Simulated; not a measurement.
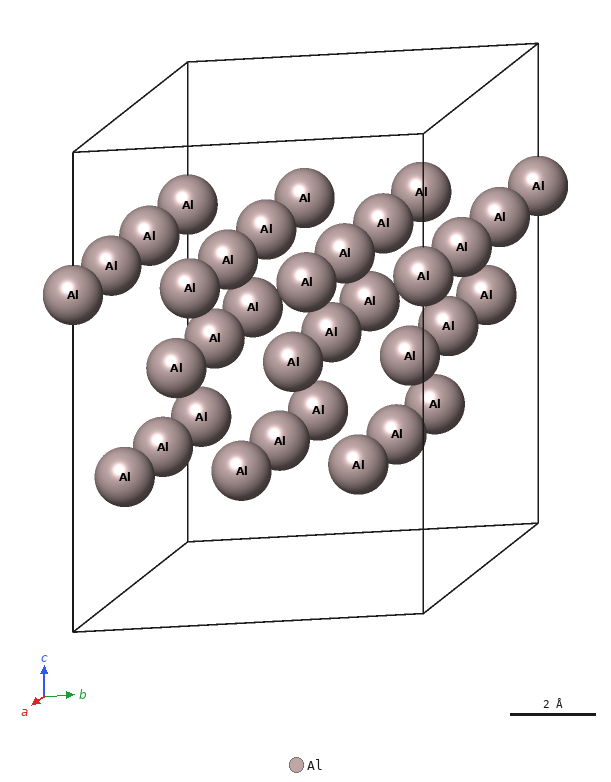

*The structure as given in the input (spheres-only view of the cell of the calculation, with the vacuum cut short, seen slightly off an axis). An atom can appear more than once, as a periodic image.*

**Single-point calculation, with input and output: Al**

Al (slab, 27 atoms in the cell), computed with DFT PBE+D3(BJ), scalar-relativistic, plane waves, PAW, no spin polarisation.

The structure derives from an entry of the Crystallography Open Database. It belongs to a series of runs on one base structure; here: the slab at its places in the relaxed adsorbed structure.

## The input
```yaml
crystal:
  lattice:
    - [8.4486369609, 0.0, 0.0]
    - [-4.2243184805, 7.3167342355, 0.0]
    - [0.0, 0.0, 24.7544554614]
  atoms:
    - { symbol: Al, position: [0.2222222222, 0.1111111111, 0.3231741459] }
    - { symbol: Al, position: [0.2222222222, 0.4444444444, 0.3231741459] }
    - { symbol: Al, position: [0.2222222222, 0.7777777778, 0.3231741459] }
    - { symbol: Al, position: [0.5555555556, 0.1111111111, 0.3231741459] }
    - { symbol: Al, position: [0.5555555556, 0.4444444444, 0.3231741459] }
    - { symbol: Al, position: [0.5555555556, 0.7777777778, 0.3231741459] }
    - { symbol: Al, position: [0.8888888889, 0.1111111111, 0.3231741459] }
    - { symbol: Al, position: [0.8888888889, 0.4444444444, 0.3231741459] }
    - { symbol: Al, position: [0.8888888889, 0.7777777778, 0.3231741459] }
    - { symbol: Al, position: [0.4449398391, 0.2223441824, 0.4186091348] }
    - { symbol: Al, position: [0.4448531523, 0.5554757542, 0.4186602955] }
    - { symbol: Al, position: [0.4448698173, 0.8890225739, 0.4185999444] }
    - { symbol: Al, position: [0.7779522483, 0.2223290022, 0.4190502565] }
    - { symbol: Al, position: [0.777791939, 0.5552600042, 0.4191196177] }
    - { symbol: Al, position: [0.7780681599, 0.888810948, 0.4191533023] }
    - { symbol: Al, position: [0.1108449238, 0.2218836889, 0.4196170819] }
    - { symbol: Al, position: [0.1108408401, 0.5553342685, 0.4195022905] }
    - { symbol: Al, position: [0.1107991751, 0.8885055799, 0.4195153126] }
    - { symbol: Al, position: [0.6666300244, 0.3328848691, 0.5146089132] }
    - { symbol: Al, position: [0.6669507726, 0.6664652131, 0.5146216895] }
    - { symbol: Al, position: [0.6669682273, 0.0002360849, 0.514757559] }
    - { symbol: Al, position: [0.0010574194, 0.333848219, 0.5159517648] }
    - { symbol: Al, position: [0.0009101813, 0.6667149134, 0.5158568861] }
    - { symbol: Al, position: [0.0011264649, 0.0001285988, 0.5157034354] }
    - { symbol: Al, position: [0.3344884984, 0.333497303, 0.5146817197] }
    - { symbol: Al, position: [0.335106722, 0.6676397616, 0.5146073309] }
    - { symbol: Al, position: [0.3348547892, 0.0001697979, 0.5147213193] }
basis:
  ecutwfc: 420
kpoints:
  mp_grid: { grid: [3, 3, 1] }
hamiltonian:
  xc: pbe
  dispersion: d3bj
scf:
  occupations: { method: gaussian, width: 0.1 }
output:
  forces: true
  eigenvalues: true
  write_density: true
  volumetric_format: npy
efield:
  axis: 3
  dipole_correction: true
  ramp_width: 0.04
```

Launched with:
```bash
dft run input.yaml --threads 4 --pin off --max-ram 10240MiB --backend cpu --events-out ev --progress --plain --runs-dir out
```

## Output
```
Engine: dft, x86_64-unknown-linux-gnu
Pseudopotentials: kind: paw
Pseudopotential: Al, paw, valence charge 3, recommended cutoff 420 eV (normal), Al.paw
Functional definition: PBE
  parameter kappa = 0.804
  parameter beta = 0.06672455060314922
  exchange = pbe_x(kappa = kappa, mu = beta*pi^2/3)
  correlation = pbe_c(beta = beta)
Crystal: 27 atoms, lattice volume = 1530.232 Å³
Basis set: ecut = 420 eV, 29873 PW (Γ), exchange–correlation on 120×120×360 points (8 copies of the dense FFT grid, shifted against one another)
Bands: 68, of which v1, the nominal top of the filled ones, is band 41 counted from 1 (40 counted from 0)
Symmetry: 1 space group operations
Space group: P1 (ITA 1), of the structure as read, at distance tolerance 1.2e-4 Å
k-points: 5 of 9 (time reversal used)
Non-local potential: Al, projectors of the file, l = 0: 2, l = 1: 2, l = 2: 1
PAW form: soft (Blöchl's): semilocal exchange-correlation on the pseudo side does not see the compensation charge
PAW one-centre angular grid: Al, 110 points (default); XC on 64 Gauss nodes
Initial density: superposition of atomic densities (neutral atoms: chi_scale 0, normalization atom), corrected by the library's trained network
Initial wavefunctions: pseudopotential atomic-orbital guess
Functional: x = pbe(κ = 0.804, μ = 0.2195149727645171), c = pbe(β = 0.06672455060314922)
SCF iter   1: F=—  HF=-14512.260681 eV  |F-HF|=—  |Δ(HF+E_count)|=         —  Δρ=1.66e-3  dr2=1.85e-1  ethr=1.77e-3  p=0.000 e·Å  D=2.40e-5 V/Å  ΔV_dip=-0.00 eV  dr2_dipole=2.11e-7  V_vac-E_F(+/−)=3.86/3.86 eV  ⟨swp⟩=11.4  Hψ=2118  notcnv=0  defer=3
efield: sawtooth ramp at fractional position 0.8996 (placed from the atoms, in the widest stretch of the axis that holds none; the zero of the levels goes with the place), width 0.0400; the density the first Hamiltonian is built on has a dipole p = 0.000 e·Å; the dipole correction subtracts the counter field D = 2.40e-5 V/Å, which shifts the + side's vacuum level by -0.00 eV against the − side's; the planar-averaged density in the ramp window peaks in size at 1.6e-6 e/Å³
preconditioner: auto → LDOS  [insulator: Δε(μ)=0.110 eV  Ē_g=6.180 eV  σ=0.100 eV  W_gap=0.56  n_scr=120 (ndim 8)  ℏωp=8.5 eV  f_vac=0.592  D(μ)=20.11/eV (n_scr^D=96)  ε∞_Penn≈2.9  β→1.0]
SCF iter   2: F=—  HF=-14512.234600 eV  |F-HF|=—  |Δ(HF+E_count)|=   2.61e-2  Δρ=5.20e-4  dr2=6.16e-3  ethr=2.28e-4  p=0.000 e·Å  D=3.32e-5 V/Å  ΔV_dip=-0.00 eV  dr2_dipole=2.53e-7  V_vac-E_F(+/−)=3.81/3.81 eV  ⟨swp⟩=2.0  Hψ=583  notcnv=0  defer=12
SCF iter   3: F=—  HF=-14512.236958 eV  |F-HF|=—  |Δ(HF+E_count)|=   2.36e-3  Δρ=1.21e-4  dr2=1.35e-3  ethr=7.60e-6  p=0.000 e·Å  D=3.40e-5 V/Å  ΔV_dip=-0.00 eV  dr2_dipole=5.88e-7  V_vac-E_F(+/−)=3.78/3.78 eV  ⟨swp⟩=2.4  Hψ=495  notcnv=0  defer=12
SCF iter   4: F=—  HF=-14512.236918 eV  |F-HF|=—  |Δ(HF+E_count)|=   4.06e-5  Δρ=2.32e-5  dr2=2.10e-5  ethr=1.67e-6  p=0.000 e·Å  D=1.72e-5 V/Å  ΔV_dip=-0.00 eV  dr2_dipole=4.65e-8  V_vac-E_F(+/−)=3.76/3.76 eV  ⟨swp⟩=2.2  Hψ=376  notcnv=0  defer=12
SCF iter   5: F=—  HF=-14512.236641 eV  |F-HF|=—  |Δ(HF+E_count)|=   2.76e-4  Δρ=9.14e-6  dr2=3.08e-6  ethr=2.59e-8  p=0.000 e·Å  D=2.40e-5 V/Å  ΔV_dip=-0.00 eV  dr2_dipole=5.82e-8  V_vac-E_F(+/−)=3.76/3.76 eV  ⟨swp⟩=3.4  Hψ=604  notcnv=0  defer=12
SCF iter   6: F=—  HF=-14512.236644 eV  |F-HF|=—  |Δ(HF+E_count)|=   2.41e-6  Δρ=2.02e-6  dr2=1.16e-7  ethr=3.80e-9  p=0.000 e·Å  D=1.81e-5 V/Å  ΔV_dip=-0.00 eV  dr2_dipole=1.93e-9  V_vac-E_F(+/−)=3.76/3.76 eV  ⟨swp⟩=2.2  Hψ=460  notcnv=0  defer=12
SCF iter   7: F=-14512.236644 eV  HF=-14512.236644 eV  |F-HF|=3.14e-8  |Δ(HF+E_count)|=   2.83e-7  Δρ=3.62e-7  dr2=5.90e-9  ethr=1.23e-10  p=0.000 e·Å  D=1.75e-5 V/Å  ΔV_dip=-0.00 eV  dr2_dipole=7.41e-11  V_vac-E_F(+/−)=3.76/3.76 eV  ⟨swp⟩=49.4  Hψ=2610  notcnv=0
SCF 1 converged in 7 iterations: F = -14512.236644 eV  dr2 = 5.90e-9
  greatest PAW one-centre occupation: 0.465 electrons in one spin orbital (limit 2), on the Al atom at site 21 (counted from 0), in its partial waves of l = 0
```

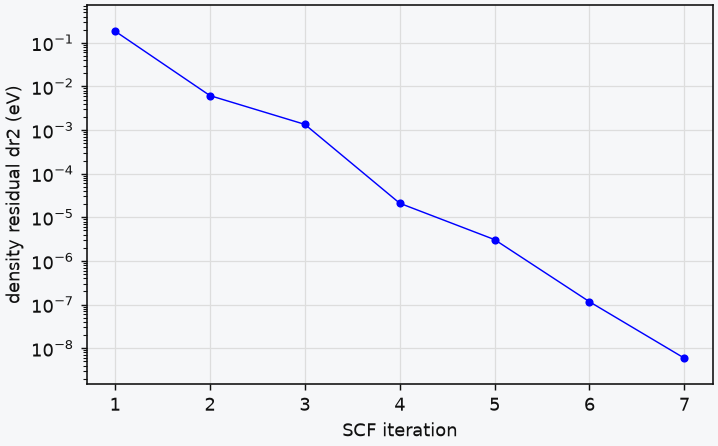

*Convergence of the self-consistent field: density residual dr2 against the SCF iteration.*

The residual falls at every step.

```
SCF converged after 7 iterations
Free energy (F): -14512.236644 eV
Harris-Foulkes:  -14512.236644 eV  (|F-HF|=3.14e-8)
Internal energy: -14512.125123 eV  (E = F + TS)
E sigma→0 (E₀):  -14512.180884 eV
Entropy (-TS):   -0.111521 eV (-4.130 meV/atom)
Fermi energy:    -0.282934 eV
Dipole field:    D = 0.000022 V/Å  (p = 0.000183 e·Å, saw-weighted, corrected)
Work function:   Φ+ = 3.7577 eV   Φ− = 3.7582 eV
Levels:          The Fermi level and band energies are counted from a zero that moves with the ramp; work functions are not
--- Per-component energies (eV) ---
  E_band       = -367.244709
  E_kinetic    = 590.626047
  E_local      = -20045.622545  (includes V_loc(G=0)·N_el)
  E_nonlocal   = 283.863935
  E_hartree    = 9831.749047
  E_xc         = -1057.335387
  E_vxc        = -760.724538  (∫ρ·V_xc dr)
  E_paw        = -12617.955367  (= ΣΔE_a)
  E_vpaw       = -98.880636  (= ΣTr[D̂ρ^β])
  E_aug_tail   = -0.000057  (compensation charges beyond the density's cutoff)
  E_efield     = 0.000000  (sawtooth field / dipole correction)
  E_vefield    = 0.000020  (∫n·V_field dr)
  E_ewald      = 8508.834612
  E_disp       = -6.285408  (pairwise vdW)
  E_smearing   = -0.111521  (= −TS)
  E_closure    = 0.000000  (closes the sum)
  Σ components = -14512.236644   (vs F -14512.236644, Δ=0.00e0)
--- Forces (eV/Å), atoms counted from 1 ---
  atom   1  Al    -0.00965670    -0.00366969     0.00563785
  atom   2  Al    -0.00672649    -0.00681512     0.00610522
  atom   3  Al    -0.00751831    -0.00573260     0.00353504
  atom   4  Al     0.00556225     0.00086224    -0.02717299
  atom   5  Al     0.00236704     0.00364936    -0.02627754
  atom   6  Al     0.00699139     0.00166101    -0.02300550
  atom   7  Al     0.00710461     0.00234728     0.01021194
  atom   8  Al     0.00678049     0.00267889     0.00624307
  atom   9  Al     0.00345682     0.00234430     0.00919870
  atom  10  Al    -0.02065973    -0.01499454     0.02818282
  atom  11  Al    -0.01764993    -0.00375246     0.02266853
  atom  12  Al    -0.00973547    -0.00862047     0.02812225
  atom  13  Al     0.02351202     0.00229439     0.01356922
  atom  14  Al     0.01684144     0.01771598     0.00317363
  atom  15  Al     0.00830517     0.00944790     0.00075508
  atom  16  Al     0.00120050     0.00623274    -0.02934852
  atom  17  Al     0.00623994    -0.00081011    -0.01596350
  atom  18  Al     0.00603698     0.00302833    -0.02063461
  atom  19  Al     0.01778181     0.02047878     0.02090968
  atom  20  Al     0.01380876     0.01223541     0.02158859
  atom  21  Al     0.03384568     0.00421435     0.00944588
  atom  22  Al    -0.00442217    -0.00901745    -0.03769380
  atom  23  Al    -0.00973547    -0.00212086    -0.03220387
  atom  24  Al    -0.01650051    -0.00434291    -0.02020107
  atom  25  Al    -0.01444005     0.00009398     0.01621116
  atom  26  Al    -0.01380032    -0.02627542     0.01711531
  atom  27  Al    -0.02898915    -0.00313310     0.00981739
  max |Σ_I F_I| component: 1.00e-5 eV/Å
--- Band table (eV; the first three rows and the last of 5) ---
  k-point 0: bands = ["-11.0444", "-9.4052", "-8.3286", "-8.3278", "-8.3180", "-8.3134", "-8.3056", "-8.3030", "-6.8724", "-6.7093", "-6.7071", "-6.7029", "-6.6943", "-6.6905", "-6.6900", "-4.2042", "-4.2016", "-4.1998", "-4.1970", "-4.1935", "-4.1914", "-3.6988", "-3.0911", "-3.0894", "-3.0880", "-3.0858", "-2.9565", "-2.9545", "-1.9946", "-1.9918", "-1.2205", "-1.2201", "-1.2150", "-1.2139", "-1.1696", "-1.1631", "-1.1627", "-1.1597", "-1.1568", "-1.1560", "-0.3302", "-0.3267", "-0.3241", "-0.3196", "-0.3184", "-0.3141", "-0.2595", "1.1743", "1.1753", "1.1768", "1.1871", "1.1884", "1.1911", "1.2349", "1.2355", "1.2393", "1.2397", "1.5385", "1.5405", "2.3524", "2.4523", "2.4533", "2.4567", "2.4766", "2.4778", "2.4795", "3.2576", "3.5542"]
  k-point 1: bands = ["-10.7386", "-9.8251", "-9.1015", "-8.9188", "-8.9160", "-8.1949", "-7.2961", "-7.2938", "-7.1229", "-7.1199", "-6.5695", "-6.2337", "-5.6682", "-5.5194", "-5.5170", "-5.3533", "-5.3504", "-4.7794", "-4.7780", "-4.6510", "-3.7866", "-3.7841", "-3.6498", "-3.4101", "-3.1015", "-3.0992", "-2.7919", "-2.7907", "-2.5456", "-2.2867", "-1.7741", "-1.7713", "-1.6897", "-1.6878", "-1.6739", "-1.4751", "-1.4708", "-0.9393", "-0.9383", "-0.2252", "-0.2235", "-0.1021", "-0.0990", "0.0254", "0.1023", "0.1064", "0.5187", "0.8531", "0.9597", "1.2724", "1.2784", "1.3056", "1.3059", "1.8015", "1.8028", "1.9871", "1.9891", "2.0515", "2.0549", "2.1143", "2.1168", "2.6480", "3.1051", "3.1072", "3.1704", "3.1770", "3.1785", "3.4172"]
  k-point 2: bands = ["-10.7386", "-9.8248", "-9.1015", "-8.9183", "-8.9170", "-8.1948", "-7.2953", "-7.2947", "-7.1220", "-7.1206", "-6.5696", "-6.2337", "-5.6681", "-5.5186", "-5.5180", "-5.3524", "-5.3510", "-4.7791", "-4.7783", "-4.6510", "-3.7857", "-3.7849", "-3.6494", "-3.4098", "-3.1011", "-3.1002", "-2.7920", "-2.7914", "-2.5463", "-2.2892", "-1.7722", "-1.7713", "-1.6885", "-1.6879", "-1.6729", "-1.4721", "-1.4706", "-0.9399", "-0.9381", "-0.2248", "-0.2233", "-0.1032", "-0.1019", "0.0265", "0.1018", "0.1029", "0.5181", "0.8532", "0.9613", "1.2758", "1.2781", "1.3044", "1.3063", "1.8005", "1.8011", "1.9877", "1.9890", "2.0543", "2.0559", "2.1145", "2.1155", "2.6479", "3.1073", "3.1079", "3.1697", "3.1761", "3.1768", "3.4173"]
  k-point 4: bands = ["-10.7386", "-9.8251", "-9.1015", "-8.9185", "-8.9164", "-8.1949", "-7.2954", "-7.2945", "-7.1225", "-7.1203", "-6.5695", "-6.2337", "-5.6682", "-5.5187", "-5.5178", "-5.3530", "-5.3507", "-4.7790", "-4.7784", "-4.6511", "-3.7859", "-3.7848", "-3.6502", "-3.4101", "-3.1007", "-3.0996", "-2.7915", "-2.7906", "-2.5456", "-2.2853", "-1.7741", "-1.7723", "-1.6891", "-1.6885", "-1.6744", "-1.4752", "-1.4726", "-0.9396", "-0.9379", "-0.2255", "-0.2235", "-0.1003", "-0.0983", "0.0254", "0.1034", "0.1063", "0.5188", "0.8531", "0.9593", "1.2729", "1.2764", "1.3051", "1.3065", "1.8022", "1.8027", "1.9870", "1.9885", "2.0513", "2.0542", "2.1151", "2.1164", "2.6480", "3.1049", "3.1061", "3.1714", "3.1775", "3.1784", "3.4175"]
```

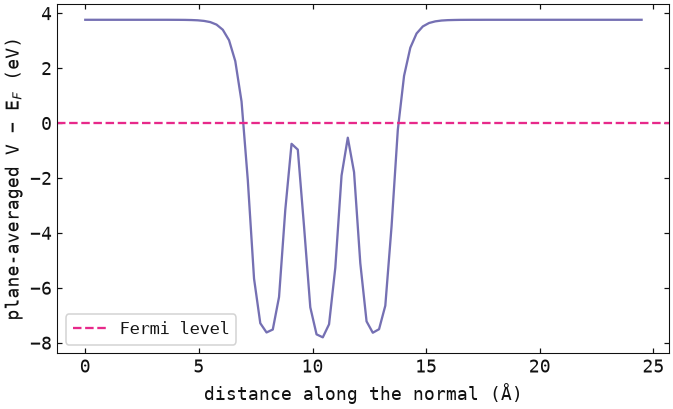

*Plane average of the electrostatic potential energy of an electron across the cell, from the Fermi level.*

The vacuum level lies 3.76 eV above the Fermi level.

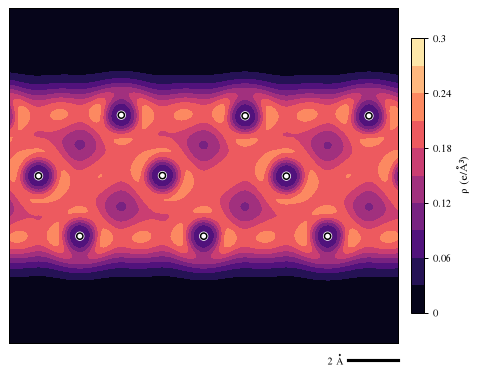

*Valence pseudo-density on the (110) plane of the calculation cell, a cut from vacuum to vacuum. Circles mark the nuclei in the plane (Al).*

The section cuts through Al sites. Al–Al (2.89 Å): the density is about 0.2 e/Å³ at the midpoint. The density dies away to nearly zero in the vacuum. In a PAW calculation such maps are meaningful between the atoms, not at the nuclei.

## Key numbers

```csv
quantity,value
outcome,converged
electrons treated,81
free energy,−14512.2366 eV
"work function, top face",3.76 eV
"work function, bottom face",3.76 eV
Fermi energy,−0.283 eV
gap on the k-point mesh,none (metallic)
work function (upper face),3.76 eV
largest force (length of the vector),0.039 eV/Å
hardware,"4 threads of Intel Xeon (Granite Rapids), 192 GiB of memory available, shared host"
wall time,13 s (CPU time 46 s)
peak memory,2.4 GiB
```
